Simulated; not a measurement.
**LaAu: what a guessed cell relaxes into**

The task: take a trial cell of LaAu to zero force and stress.

Computed with an electronic-structure code (DFT PBE, scalar-relativistic, plane waves, PAW, unless a step's input says otherwise).

### Step 1. The structure to begin with

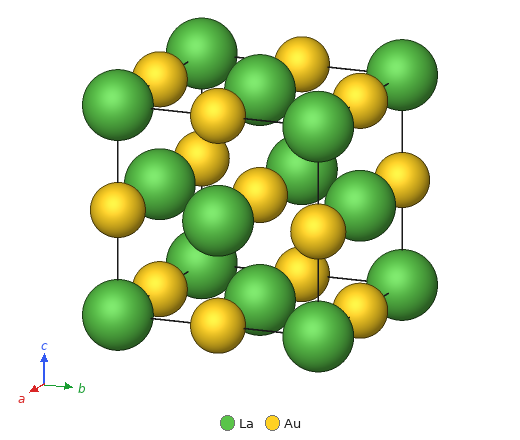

The starting structure, seen slightly off an axis (lanthanum green, gold amber). Atoms on the faces are drawn again on the opposite ones. The cell drawn here is the conventional one.

As a file:

```cif
data_structure
_symmetry_space_group_name_H-M 'Fm-3m'
_symmetry_Int_Tables_number 225
_cell_length_a 5.8759
_cell_length_b 5.8759
_cell_length_c 5.8759
_cell_angle_alpha 90.000
_cell_angle_beta 90.000
_cell_angle_gamma 90.000
_cell_volume 202.87
loop_
_atom_site_label
_atom_site_type_symbol
_atom_site_symmetry_multiplicity
_atom_site_Wyckoff_symbol
_atom_site_fract_x
_atom_site_fract_y
_atom_site_fract_z
_atom_site_occupancy
La1 La 4 a 0.00000 0.00000 0.00000 1
Au1 Au 4 b 0.50000 0.00000 0.00000 1
```

A structure generator made this guess: species swapped into a database cell of DyP (Fm-3m, No. 225), with La on the Dy sites and Au on the P sites. Lengths come from tabulated atomic sizes and are only a guess.

### Step 2. Probe: one point on a coarse mesh

input.yaml

```yaml
crystal:
  lattice:
    - [0.0, 2.93794298, 2.93794298]
    - [2.93794298, 0.0, 2.93794298]
    - [2.93794298, 2.93794298, 0.0]
  atoms:
    - { symbol: La, position: [0.0, 0.0, 0.0] }
    - { symbol: Au, position: [0.5, 0.5, 0.5] }
basis:
  ecutwfc: 420
kpoints:
  mp_grid: { grid: [6, 6, 6] }
hamiltonian:
  xc: pbe
scf:
  occupations: { method: gaussian, width: 0.1 }
  lower_state_search: "off"
output:
  forces: true
  stress: true
  eigenvalues: true
```

Launch:

```bash
> dft run input.yaml --threads 1 --pin off --max-ram 2048MiB --backend cpu --events-out ev --progress --plain --runs-dir out
```

Standard output, cut to the lines that bear on the results:

```text
Warning: RAYON_NUM_THREADS=1 ignored (pool sized by the plan → 1); use --threads N
[...]
Pseudopotentials: kind: paw
Pseudopotential: La, paw, valence charge 11, recommended cutoff 420 eV (normal), La.paw
Pseudopotential: Au, paw, valence charge 19, recommended cutoff 420 eV (normal), Au.paw
Functional definition: PBE
[...]
Crystal: 2 atoms, lattice volume = 50.718 Å³
Basis set: ecut = 420 eV, 965 PW (Γ), exchange–correlation on 60×60×60 points (8 copies of the dense FFT grid, shifted against one another)
Bands: 19, of which v1, the nominal top of the filled ones, is band 15 counted from 1 (14 counted from 0)
Symmetry: 48 space group operations
Space group: Fm-3m (ITA 225), of the structure as read, at distance tolerance 3.7e-5 Å
k-points: 16 of 216
[...]
SCF iter   1: F=—  HF=-19400.423576 eV  |F-HF|=—  |Δ(HF+E_count)|=         —  Δρ=2.91e-3  dr2=5.94e-3  ethr=1.77e-3  ⟨swp⟩=3.8  Hψ=1325  notcnv=0
[...]
SCF iter   6: F=-19400.422319 eV  HF=-19400.422319 eV  |F-HF|=2.01e-8  |Δ(HF+E_count)|=   8.14e-7  Δρ=8.22e-6  dr2=1.79e-8  ethr=3.33e-10  ⟨swp⟩=6.0  Hψ=1533  notcnv=0
[...]
SCF converged after 6 iterations
Free energy (F): -19400.422319 eV
[...]
E sigma→0 (E₀):  -19400.418153 eV
Entropy (-TS):   -0.008332 eV (-4.166 meV/atom)
Fermi energy:    15.712096 eV
[...]
--- Forces (eV/Å), atoms counted from 1 ---
  atom   1  La    -0.00000000     0.00000000     0.00000000
  atom   2  Au     0.00000000    -0.00000000    -0.00000000
[...]
--- Stress (GPa, compression-positive) ---
       15.445561      -0.000000      -0.000000
       -0.000000      15.445561      -0.000000
       -0.000000       0.000000      15.445561
  P = ⅓ Tr σ = 15.4456 GPa (154.456 kbar)
--- Band table (eV; the first three rows and the last of 16) ---
  k-point 0: bands = ["-91.3910", "-42.8053", "-42.8053", "-42.8053", "-17.1957", "-0.7393", "-0.7393", "-0.7393", "9.0157", "9.2701", "9.2701", "9.5787", "9.5787", "9.5787", "17.0718", "17.1669", "17.1669", "17.1669", "17.8582"]
[...]
```

Wall time 0.98 s (1 thread of Arm Neoverse V2, shared host); peak memory 0.3 GiB.

From the probe: pressure 15.4 GPa, largest force 0.00 eV/Å, gap on this mesh none (metal). A cheap, loose relaxation comes first.

### Step 3. Rough relaxation on the coarse mesh

input.yaml, as its differences from that of step 2:

```diff
@@ -21 +21,6 @@
   eigenvalues: true
+relax:
+  adjacent_minimum: "off"
+  f_tol: 0.04
+  max_steps: 70
+  cell: { stress_tol: 0.4 }
```

Launch:

```bash
> dft run input.yaml --threads 1 --pin off --max-ram 2048MiB --backend cpu --events-out ev --progress --plain --runs-dir out
```

Standard output:

```text
Warning: RAYON_NUM_THREADS=1 ignored (pool sized by the plan → 1); use --threads N
Engine: dft, aarch64-unknown-linux-gnu
[... 4 set-up lines as earlier in the session ...]
  parameter kappa = 0.804
  parameter beta = 0.06672455060314922
  exchange = pbe_x(kappa = kappa, mu = beta*pi^2/3)
  correlation = pbe_c(beta = beta)
Crystal: 2 atoms, lattice volume = 50.718 Å³
Basis set: ecut = 420 eV, 965 PW (Γ), exchange–correlation on 60×60×60 points (8 copies of the dense FFT grid, shifted against one another)
Bands: 19, of which v1, the nominal top of the filled ones, is band 15 counted from 1 (14 counted from 0)
[... 2 set-up lines as earlier in the session ...]
k-points: 16 of 216
Non-local potential: La, projectors of the file, l = 0: 3, l = 1: 2, l = 2: 2, l = 3: 3
Non-local potential: Au, projectors of the file, l = 0: 3, l = 1: 2, l = 2: 2, l = 3: 1
PAW form: soft (Blöchl's): semilocal exchange-correlation on the pseudo side does not see the compensation charge
PAW one-centre angular grid: La, 590 points (default); XC on 64 Gauss nodes
PAW one-centre angular grid: Au, 590 points (default); XC on 64 Gauss nodes
Initial density: superposition of atomic densities (neutral atoms: chi_scale 0, normalization atom), corrected by the library's trained network
Initial wavefunctions: pseudopotential atomic-orbital guess
Functional: x = pbe(κ = 0.804, μ = 0.2195149727645171), c = pbe(β = 0.06672455060314922)
SCF iter   1: F=—  HF=-19400.423576 eV  |F-HF|=—  |Δ(HF+E_count)|=         —  Δρ=2.91e-3  dr2=5.94e-3  ethr=1.77e-3  ⟨swp⟩=3.8  Hψ=1325  notcnv=0
preconditioner: auto → none  [insulator: Δε(μ)=0.150 eV  Ē_g=9.643 eV  σ=0.100 eV  W_gap=0.70  n_scr=14 (ndim 8)  ℏωp=23.3 eV  f_vac=0.000  D(μ)=1.62/eV (n_scr^D=14)  ε∞_Penn≈6.8]
SCF iter   2: F=—  HF=-19400.422643 eV  |F-HF|=—  |Δ(HF+E_count)|=   9.33e-4  Δρ=2.07e-3  dr2=1.93e-3  ethr=1.98e-5  ⟨swp⟩=2.4  Hψ=601  notcnv=0
SCF iter   3: F=—  HF=-19400.422406 eV  |F-HF|=—  |Δ(HF+E_count)|=   2.36e-4  Δρ=8.84e-4  dr2=5.91e-4  ethr=6.43e-6  ⟨swp⟩=2.1  Hψ=527  notcnv=0
SCF iter   4: F=—  HF=-19400.422319 eV  |F-HF|=—  |Δ(HF+E_count)|=   8.76e-5  Δρ=3.01e-4  dr2=4.24e-5  ethr=1.97e-6  ⟨swp⟩=2.0  Hψ=414  notcnv=0
SCF iter   5: F=—  HF=-19400.422318 eV  |F-HF|=—  |Δ(HF+E_count)|=   1.01e-6  Δρ=7.29e-5  dr2=1.53e-6  ethr=1.41e-7  ⟨swp⟩=2.4  Hψ=508  notcnv=0
SCF iter   6: F=-19400.422319 eV  HF=-19400.422319 eV  |F-HF|=2.01e-8  |Δ(HF+E_count)|=   8.14e-7  Δρ=8.22e-6  dr2=1.79e-8  ethr=3.33e-10  ⟨swp⟩=6.0  Hψ=1533  notcnv=0
SCF 1 converged in 6 iterations: F = -19400.422319 eV  dr2 = 1.79e-8
relax step   1: F+E_penalty+E_count = -19400.42231855 eV  Δ(F+E_penalty+E_count) = +0.000e0 eV  max|allowed force component| = 5.443e-29 eV/Å  Δτ_max = 0.0000 Å  P = +15.446 GPa  Ω = 50.718 Å³  (6 SCF iters, dr2 threshold 1.00e-7 eV, accepted)
Crystal: 2 atoms, lattice volume = 58.503 Å³
Basis set: ecut = 420 eV, 1139 PW (Γ), exchange–correlation on 60×60×60 points (8 copies of the dense FFT grid, shifted against one another)
Initial density: handed on by an earlier stage of this run
Initial wavefunctions: those handed on with the density
iter 1 solved again at ethr=1.87e-3 eV; its pass at ethr=3.10e-3 eV (dr2=5.61e-1 eV) is discarded
SCF iter   1: F=—  HF=-19400.974727 eV  |F-HF|=—  |Δ(HF+E_count)|=         —  Δρ=2.19e-2  dr2=5.64e-1  ethr=1.87e-3  ⟨swp⟩=1.0  Hψ=2510  notcnv=0
preconditioner: auto → Kerker (q_TF=auto, 2.441 Å⁻¹)  [metal: Δε(μ)=0.038 eV  Ē_g=9.583 eV  σ=0.100 eV  W_gap=0.20  n_scr=14 (ndim 8)  ℏωp=21.7 eV  f_vac=0.000  D(μ)=3.45/eV (n_scr^D=26)]
SCF iter   2: F=—  HF=-19400.846107 eV  |F-HF|=—  |Δ(HF+E_count)|=   1.29e-1  Δρ=8.68e-3  dr2=7.10e-2  ethr=1.87e-3  ⟨swp⟩=3.3  Hψ=517  notcnv=0
preconditioner: auto → none  [insulator: Δε(μ)=0.260 eV  Ē_g=9.337 eV  σ=0.100 eV  W_gap=0.50  n_scr=14 (ndim 8)  ℏωp=21.7 eV  f_vac=0.000  D(μ)=3.35/eV (n_scr^D=26)  ε∞_Penn≈6.4]
SCF iter   3: F=—  HF=-19400.825156 eV  |F-HF|=—  |Δ(HF+E_count)|=   2.10e-2  Δρ=2.96e-3  dr2=3.90e-3  ethr=2.37e-4  ⟨swp⟩=2.2  Hψ=686  notcnv=0
SCF iter   4: F=—  HF=-19400.825152 eV  |F-HF|=—  |Δ(HF+E_count)|=   4.68e-6  Δρ=1.00e-3  dr2=6.85e-4  ethr=1.30e-5  ⟨swp⟩=2.4  Hψ=621  notcnv=0  defer=1
SCF iter   5: F=—  HF=-19400.824959 eV  |F-HF|=—  |Δ(HF+E_count)|=   1.93e-4  Δρ=1.82e-4  dr2=1.44e-5  ethr=2.28e-6  ⟨swp⟩=2.1  Hψ=538  notcnv=0  defer=1
SCF iter   6: F=—  HF=-19400.824975 eV  |F-HF|=—  |Δ(HF+E_count)|=   1.68e-5  Δρ=2.72e-5  dr2=8.26e-7  ethr=4.79e-8  ⟨swp⟩=2.1  Hψ=530  notcnv=0  defer=2
SCF iter   7: F=-19400.824975 eV  HF=-19400.824975 eV  |F-HF|=5.19e-8  |Δ(HF+E_count)|=   1.60e-7  Δρ=8.40e-6  dr2=5.98e-8  ethr=6.67e-10  ⟨swp⟩=8.2  Hψ=1774  notcnv=0
SCF 2 converged in 7 iterations: F = -19400.824975 eV  dr2 = 5.98e-8
relax step   2: F+E_penalty+E_count = -19400.82497508 eV  Δ(F+E_penalty+E_count) = -4.027e-1 eV  max|allowed force component| = 4.450e-29 eV/Å  Δτ_max = 0.0000 Å  P = +2.652 GPa  Ω = 58.503 Å³  energy of the carried Pulay correction = -1.137e-3 eV  (7 SCF iters, dr2 threshold 2.00e-7 eV, accepted)
Crystal: 2 atoms, lattice volume = 60.423 Å³
Basis set: ecut = 420 eV, 1243 PW (Γ), exchange–correlation on 60×60×60 points (8 copies of the dense FFT grid, shifted against one another)
iter 1 solved again at ethr=9.82e-5 eV; its pass at ethr=3.10e-3 eV (dr2=2.95e-2 eV) is discarded
SCF iter   1: F=—  HF=-19400.851628 eV  |F-HF|=—  |Δ(HF+E_count)|=         —  Δρ=4.97e-3  dr2=3.03e-2  ethr=9.82e-5  ⟨swp⟩=1.8  Hψ=2284  notcnv=0
preconditioner: auto → Kerker (q_TF=auto, 2.428 Å⁻¹)  [metal: Δε(μ)=0.052 eV  Ē_g=9.168 eV  σ=0.100 eV  W_gap=0.28  n_scr=14 (ndim 8)  ℏωp=21.4 eV  f_vac=0.000  D(μ)=3.46/eV (n_scr^D=26)]
SCF iter   2: F=—  HF=-19400.844926 eV  |F-HF|=—  |Δ(HF+E_count)|=   6.70e-3  Δρ=1.81e-3  dr2=3.01e-3  ethr=9.82e-5  ⟨swp⟩=2.1  Hψ=497  notcnv=0
SCF iter   3: F=—  HF=-19400.844128 eV  |F-HF|=—  |Δ(HF+E_count)|=   7.98e-4  Δρ=8.48e-4  dr2=4.69e-4  ethr=1.00e-5  ⟨swp⟩=2.1  Hψ=505  notcnv=0
SCF iter   4: F=—  HF=-19400.843994 eV  |F-HF|=—  |Δ(HF+E_count)|=   1.33e-4  Δρ=1.35e-4  dr2=1.13e-5  ethr=1.56e-6  ⟨swp⟩=2.0  Hψ=542  notcnv=0
SCF iter   5: F=—  HF=-19400.844003 eV  |F-HF|=—  |Δ(HF+E_count)|=   9.08e-6  Δρ=3.50e-5  dr2=7.12e-7  ethr=3.78e-8  ⟨swp⟩=2.6  Hψ=553  notcnv=0
SCF iter   6: F=-19400.844003 eV  HF=-19400.844003 eV  |F-HF|=7.15e-9  |Δ(HF+E_count)|=   1.14e-7  Δρ=6.67e-6  dr2=2.65e-8  ethr=6.67e-10  ⟨swp⟩=8.4  Hψ=1803  notcnv=0
SCF 3 converged in 6 iterations: F = -19400.844003 eV  dr2 = 2.65e-8
relax step   3: F+E_penalty+E_count = -19400.84400344 eV  Δ(F+E_penalty+E_count) = -1.903e-2 eV  max|allowed force component| = 4.470e-29 eV/Å  Δτ_max = 0.0000 Å  P = +0.619 GPa  Ω = 60.423 Å³  energy of the carried Pulay correction = -1.393e-3 eV  (6 SCF iters, dr2 threshold 2.00e-7 eV, accepted)
Crystal: 2 atoms, lattice volume = 61.032 Å³
iter 1 solved again at ethr=7.29e-6 eV; its pass at ethr=3.10e-3 eV (dr2=2.19e-3 eV) is discarded
SCF iter   1: F=—  HF=-19400.845877 eV  |F-HF|=—  |Δ(HF+E_count)|=         —  Δρ=1.54e-3  dr2=2.96e-3  ethr=7.29e-6  ⟨swp⟩=2.7  Hψ=2184  notcnv=0
preconditioner: auto → Kerker (q_TF=auto, 2.424 Å⁻¹)  [metal: Δε(μ)=0.055 eV  Ē_g=9.075 eV  σ=0.100 eV  W_gap=0.30  n_scr=14 (ndim 8)  ℏωp=21.3 eV  f_vac=0.000  D(μ)=3.46/eV (n_scr^D=26)]
SCF iter   2: F=—  HF=-19400.845229 eV  |F-HF|=—  |Δ(HF+E_count)|=   6.47e-4  Δρ=5.45e-4  dr2=2.77e-4  ethr=7.29e-6  ⟨swp⟩=2.0  Hψ=426  notcnv=0
SCF iter   3: F=—  HF=-19400.845162 eV  |F-HF|=—  |Δ(HF+E_count)|=   6.70e-5  Δρ=2.70e-4  dr2=4.58e-5  ethr=9.22e-7  ⟨swp⟩=2.2  Hψ=448  notcnv=0
SCF iter   4: F=—  HF=-19400.845161 eV  |F-HF|=—  |Δ(HF+E_count)|=   1.69e-6  Δρ=4.31e-5  dr2=1.08e-6  ethr=1.53e-7  ⟨swp⟩=2.0  Hψ=542  notcnv=0
SCF iter   5: F=-19400.845161 eV  HF=-19400.845161 eV  |F-HF|=1.75e-8  |Δ(HF+E_count)|=   9.79e-8  Δρ=1.21e-5  dr2=6.27e-8  ethr=6.67e-10  ⟨swp⟩=8.7  Hψ=1796  notcnv=0
SCF 4 converged in 5 iterations: F = -19400.845161 eV  dr2 = 6.27e-8
relax step   4: F+E_penalty+E_count = -19400.84516060 eV  Δ(F+E_penalty+E_count) = -1.157e-3 eV  max|allowed force component| = 2.196e-29 eV/Å  Δτ_max = 0.0000 Å  P = +0.037 GPa  Ω = 61.032 Å³  energy of the carried Pulay correction = -1.472e-3 eV  (5 SCF iters, dr2 threshold 2.00e-7 eV, accepted)
Initial wavefunctions: pseudopotential atomic-orbital guess (no wavefunctions were taken with the density)
iter 1 solved again at ethr=1.25e-7 eV; its pass at ethr=3.10e-3 eV (dr2=3.76e-5 eV) is discarded
SCF iter   1: F=—  HF=-19400.836434 eV  |F-HF|=—  |Δ(HF+E_count)|=         —  Δρ=1.48e-3  dr2=4.05e-5  ethr=1.25e-7  ⟨swp⟩=3.4  Hψ=2194  notcnv=0
preconditioner: auto → Kerker (q_TF=auto, 2.424 Å⁻¹)  [metal: Δε(μ)=0.049 eV  Ē_g=9.047 eV  σ=0.100 eV  W_gap=0.26  n_scr=14 (ndim 8)  ℏωp=21.3 eV  f_vac=0.000  D(μ)=3.46/eV (n_scr^D=26)]
SCF iter   2: F=—  HF=-19400.844530 eV  |F-HF|=—  |Δ(HF+E_count)|=   8.10e-3  Δρ=7.50e-4  dr2=8.49e-6  ethr=1.25e-7  ⟨swp⟩=2.0  Hψ=422  notcnv=0
SCF iter   3: F=—  HF=-19400.847105 eV  |F-HF|=—  |Δ(HF+E_count)|=   2.57e-3  Δρ=9.11e-5  dr2=4.20e-7  ethr=2.83e-8  ⟨swp⟩=2.1  Hψ=422  notcnv=0
SCF iter   4: F=—  HF=-19400.847124 eV  |F-HF|=—  |Δ(HF+E_count)|=   1.89e-5  Δρ=9.65e-6  dr2=9.22e-8  ethr=1.40e-9  ⟨swp⟩=2.2  Hψ=505  notcnv=0
SCF iter   5: F=—  HF=-19400.847124 eV  |F-HF|=—  |Δ(HF+E_count)|=   3.75e-8  Δρ=4.60e-6  dr2=2.45e-8  ethr=3.07e-10  ⟨swp⟩=2.1  Hψ=401  notcnv=0
SCF iter   6: F=—  HF=-19400.847124 eV  |F-HF|=—  |Δ(HF+E_count)|=   1.21e-9  Δρ=1.88e-6  dr2=4.14e-9  ethr=8.18e-11  ⟨swp⟩=1.2  Hψ=323  notcnv=0
SCF iter   7: F=-19400.847124 eV  HF=-19400.847124 eV  |F-HF|=7.28e-12  |Δ(HF+E_count)|=  1.93e-10  Δρ=1.33e-7  dr2=1.14e-11  ethr=4.27e-12  ⟨swp⟩=4.6  Hψ=1101  notcnv=0
SCF 5 converged in 7 iterations: F = -19400.847124 eV  dr2 = 1.14e-11
relax step   5: F+E_penalty+E_count = -19400.84712356 eV  Δ(F+E_penalty+E_count) = -1.963e-3 eV  max|allowed force component| = 3.330e-29 eV/Å  Δτ_max = 0.0000 Å  P = +0.091 GPa  Ω = 61.032 Å³  stress off target by 9.08e-2 GPa  SCF on the basis re-selected at this cell (its energy is not comparable with the rows above)  (7 SCF iters)
basis re-selected at this cell: Δ(F+E_penalty+E_count) = -1.963e-3 eV, ΔP = +0.054 GPa vs the last step (what re-selecting the basis moved, of the pressure what is left beyond the Pulay correction that the steps carried, after the strain that the cell walked since its last selection, with what the two solves' SCF thresholds leave and, on support functions, any second-order correction that the steps lacked; it is no measure of the basis error at this ecutwfc). This SCF's stress stands 9.08e-2 GPa from its target on what of the cell is left free (relax.cell.stress_tol is 4.00e-1 GPa) and its largest allowed force component is 3.33e-29 eV/Å (relax.f_tol is 4.00e-2 eV/Å): within both
SCF converged after 7 iterations
Free energy (F): -19400.847124 eV
Harris-Foulkes:  -19400.847124 eV  (|F-HF|=7.28e-12)
Internal energy: -19400.829830 eV  (E = F + TS)
E sigma→0 (E₀):  -19400.838477 eV
Entropy (-TS):   -0.017294 eV (-8.647 meV/atom)
Fermi energy:    12.595555 eV
--- Per-component energies (eV) ---
  E_band       = -412.109856
  E_kinetic    = 796.093926
  E_local      = -3079.471606  (includes V_loc(G=0)·N_el)
  E_nonlocal   = 166.635959
  E_hartree    = 1276.215698
  E_xc         = -367.372326
  E_vxc        = -422.673428  (∫ρ·V_xc dr)
  E_paw        = -15122.406007  (= ΣΔE_a)
  E_vpaw       = -425.127485  (= ΣTr[D̂ρ^β])
  E_aug_tail   = 0.001433  (compensation charges beyond the density's cutoff)
  E_ewald      = -3070.526906
  E_smearing   = -0.017294  (= −TS)
  E_closure    = 0.000000  (closes the sum)
  Σ components = -19400.847124   (vs F -19400.847124, Δ=0.00e0)
--- Forces (eV/Å), atoms counted from 1 ---
  atom   1  La    -0.00000000     0.00000000    -0.00000000
  atom   2  Au     0.00000000    -0.00000000    -0.00000000
  max |Σ_I F_I| component: 6.80e-29 eV/Å
--- Stress (GPa, compression-positive) ---
        0.090836       0.000000       0.000000
        0.000000       0.090836       0.000000
        0.000000       0.000000       0.090836
  P = ⅓ Tr σ = 0.0908 GPa (0.908 kbar)
--- Band table (eV; the first three rows and the last of 16) ---
  k-point 0: bands = ["-93.8803", "-45.2870", "-45.2870", "-45.2870", "-20.7522", "-4.3028", "-4.3028", "-4.3028", "6.4519", "7.0515", "7.0515", "7.3273", "7.3273", "7.3273", "13.6428", "13.6428", "13.6428", "13.6496", "14.0950"]
  k-point 1: bands = ["-93.8803", "-45.2871", "-45.2870", "-45.2870", "-20.7446", "-4.4085", "-4.3263", "-4.3263", "6.9308", "7.2127", "7.2127", "7.3705", "7.4198", "7.4198", "13.1659", "13.5007", "13.5007", "13.6881", "14.0546"]
  k-point 2: bands = ["-93.8803", "-45.2874", "-45.2870", "-45.2870", "-20.7294", "-4.6091", "-4.3726", "-4.3726", "7.4826", "7.5701", "7.5701", "7.6235", "7.6235", "8.1769", "11.6263", "12.8400", "12.8400", "13.7986", "13.9988"]
  k-point 15: bands = ["-93.8803", "-45.2874", "-45.2872", "-45.2872", "-20.7163", "-4.5693", "-4.4750", "-4.4668", "7.2257", "7.3583", "7.4988", "7.7120", "7.9080", "8.3337", "12.6650", "12.9034", "12.9364", "13.8653", "13.8782"]
--- Relaxed structure (4 steps of the walk, 4 accepted, 1 SCFs on fresh bases) ---
  F+E_penalty+E_count = -19400.84712356 eV   max|allowed force component| = 3.330e-29 eV/Å   (the final SCF, on the basis selected at the relaxed cell)
  cell:  # Å, volume = 61.0323 Å³
    - [-2.9839772467644798e-33, 3.124951115467506, 3.124951115467506]
    - [3.124951115467506, -1.9227067905379453e-33, 3.124951115467506]
    - [3.124951115467506, 3.124951115467506, -1.2252777435353615e-33]
  atoms:
    - { symbol: La, position: [1.1737746910399763e-46, -4.779956341513484e-36, -6.145658153356028e-36] }
    - { symbol: Au, position: [0.5, 0.5, 0.5] }
```

Wall time 5.5 s (1 thread of Arm Neoverse V2, shared host); peak memory 0.33 GiB.

The steps of the relaxation:

```csv
step,E - E(step 1) (eV/cell),largest force component (eV/Å),pressure (GPa),volume (Å³)
1,0.0000,0.0000,15.45,50.72
2,-0.4027,0.0000,2.65,58.50
3,-0.4217,0.0000,0.62,60.42
4,-0.4228,0.0000,0.04,61.03
5,-0.4248,0.0000,0.09,61.03
```

Step 1 is the start. Step 5 repeats the geometry before it on a plane-wave basis chosen anew for that cell, so its energy need not be comparable with the rows above.

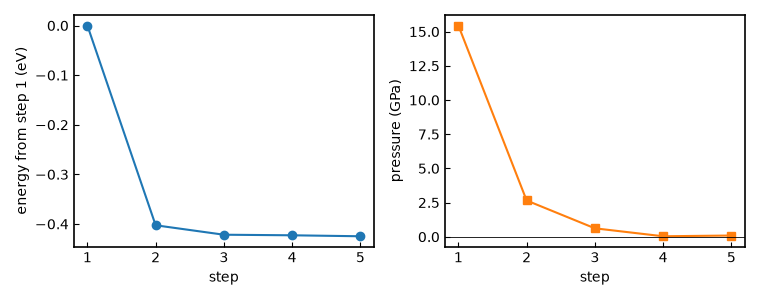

Energy and pressure along the relaxation.

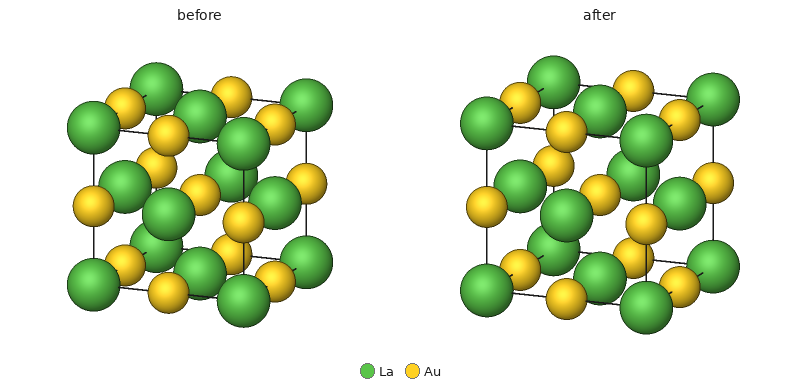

The structure before (left) and after (right) the relaxation, drawn at the same scale.

Lengths and angles in the start's conventional setting:

|  | before | after | change |
| --- | --- | --- | --- |
| a (Å) | 5.876 | 6.250 | +6.4 % |
| b (Å) | 5.876 | 6.250 | +6.4 % |
| c (Å) | 5.876 | 6.250 | +6.4 % |
| volume (Å³/atom) | 25.36 | 30.52 | +20.3 % |
| shortest distance (Å) | 2.938 | 3.125 | +6.4 % |
| space group (0.01 Å) | Fm-3m | Fm-3m | same |

Forces and stress were held to the start's 48 operations: a distortion of lower symmetry was not tested.

(Part 1 of 2 ends here.)
